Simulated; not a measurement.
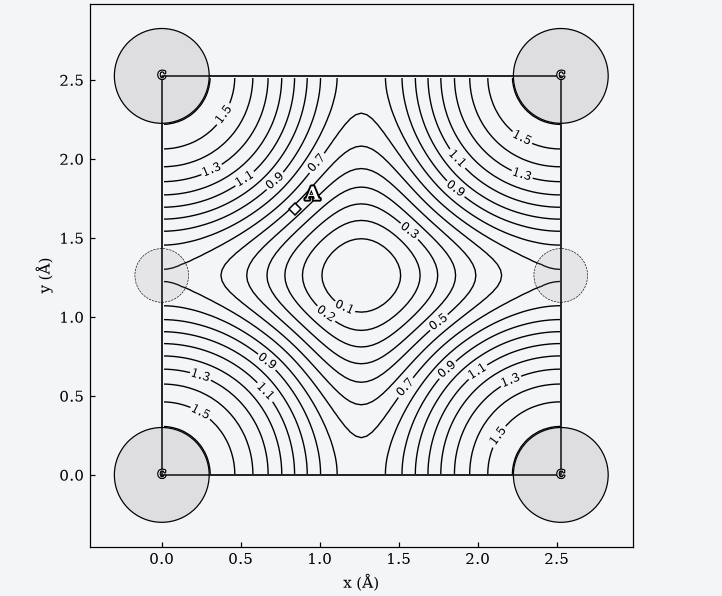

Mg on a C(100) slab cut from the Fd-3m phase, its upper half relaxed before the scan (24 atoms of substrate and one adsorbate in a 2 × 2 cell). Mg is moved over the surface cell; relaxed at each place: the height of the adsorbate's atoms; substrate rigid; the origin of the map has the adsorbate above C21. Places are given modulo a cell vector. The map is drawn in real space over the plane of the surface. Grid: 6 × 6 points; 16 points were computed and 20 follow by symmetry. Places are given in fractions of the 1 × 1 surface cell. All energies are given in eV relative to the lowest grid point. The calculation used DFT PBE, scalar-relativistic, plane waves, PAW. Settings: cutoff 420 eV, k-mesh 5×5×1, gaussian smearing 0.05 eV, no spin polarisation.

The picture shows contour lines labelled in eV, labelled circles for the atoms of the top layer and small ones for the second layer, the outline of one cell of the plane, the point A. Between grid points the surface is interpolated.

Question: Which way does the force act at A, and how strong is it?

Answer: A, at (2/6, 4/6) of the cell vectors, is not a stationary point. The computed force is 1.6 eV/Å in the plane, pointing down and right in the picture (components 1.1 and −1.1 eV/Å).

PAW datasets: the set soft_1.

The run behind this (25 atoms in its input) needed 45 min of wall time on 2 threads of Arm Neoverse N1. Launch command: `dft run input.yaml --threads 2 --pin off --max-ram 6144MiB --backend cpu --events-out ev --progress --plain --runs-dir out`. The host was shared with other jobs. The program was a development build.
